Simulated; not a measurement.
**BSiH6S (charge +1): single-point calculation**

- system: BSiH6S, charge +1
- method: RKS B3LYP-D4/def2-TZVPP

The geometry comes from this level: PBE0-D4/def2-TZVP.

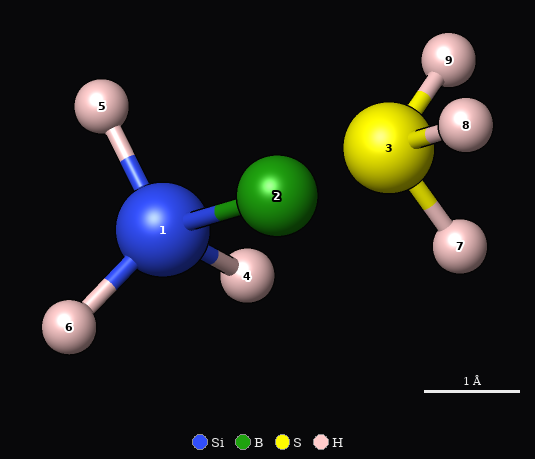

*The structure as given in the input (ball-and-stick view, seen at a tilt; atoms are numbered from 1 in the order of the input).*

Bond lengths as drawn: B–Si 2.06 Å, H–S 1.34 to 1.39 Å and H–Si 1.49 Å.

**Input file**
```yaml
crystal:
  periodic: [false, false, false]
  atoms:
    - {symbol: Si, position_ang: [-1.007900, 1.429626, -1.143528]}
    - {symbol: B, position_ang: [-0.105865, 0.072834, 0.120930]}
    - {symbol: S, position_ang: [1.262149, -1.339428, 2.131281]}
    - {symbol: H, position_ang: [-1.899309, 0.649448, -2.039811]}
    - {symbol: H, position_ang: [0.091384, 2.101750, -1.883748]}
    - {symbol: H, position_ang: [-1.760970, 2.371321, -0.275157]}
    - {symbol: H, position_ang: [0.118602, -2.043800, 2.082501]}
    - {symbol: H, position_ang: [1.869398, -2.252679, 2.983495]}
    - {symbol: H, position_ang: [1.810788, -1.894287, 1.037045]}
basis:
  gaussian: {orbitals: def2-TZVPP}
total_charge: 1
hamiltonian: {xc: {name: B3LYP}, dispersion: d4}
```

Run on 2 threads of Arm Neoverse V1, 95 GiB of memory available, shared host.

Launched with:
```bash
dft run in.yaml --threads 2 --pin off --events-out ev --progress --plain --max-ram 4352MiB
```

**Log**
```
Functional definition: B3LYP
  name "B3LYP"
  cite "Stephens, Devlin, Chabalowski & Frisch, J. Phys. Chem. 98, 11623 (1994) doi:10.1021/j100096a001"
  cite "Becke, Phys. Rev. A 38, 3098 (1988) doi:10.1103/PhysRevA.38.3098"
  cite "Lee, Yang & Parr, Phys. Rev. B 37, 785 (1988) doi:10.1103/PhysRevB.37.785"
  cite "Vosko, Wilk & Nusair, Can. J. Phys. 58, 1200 (1980) doi:10.1139/p80-159"
  parameter a0 = 0.2
  parameter ax = 0.72
  parameter ac = 0.81
  exchange = (1 - a0 - ax)*slater_x + ax*b88_x + a0*exact_x
  correlation = (1 - ac)*vwn_rpa_c + ac*lyp_c
1110 factors; their error is unknown
mean field evaluation 1: about -19474.7990 eV, gradient 2.4e1 eV
mean field evaluation 2: about -19475.7829 eV, gradient 2.0e1 eV
mean field evaluation 4: about -19476.7549 eV, gradient 1.1e0 eV
mean field evaluation 8: about -19476.7719 eV, gradient 1.9e-1 eV
mean field evaluation 16: about -19476.7720 eV, gradient 3.7e-5 eV
mean field -19476.77195499 eV, -715.7581675155 hartree, gradient 3.7e-5 eV, S^2 0.000000; 0 other end points of the search recorded, 0 dependent functions left out
reference -19476.77226168 eV, -715.7581787862 hartree; 20, 20 occupied and 179, 179 virtual orbitals, 1110 factors
Total energy: -19476.97883362 eV, -715.7657701650 hartree
```

**Summary**

- outcome: converged
- total energy: −19476.9788 eV
- mean-field energy: −19476.7723 eV
- dispersion energy: −0.2066 eV
- SCF solution under orbital rotations: stable
- wall time: 2.6 s (CPU time 5 s)
- peak memory: 0.29 GiB
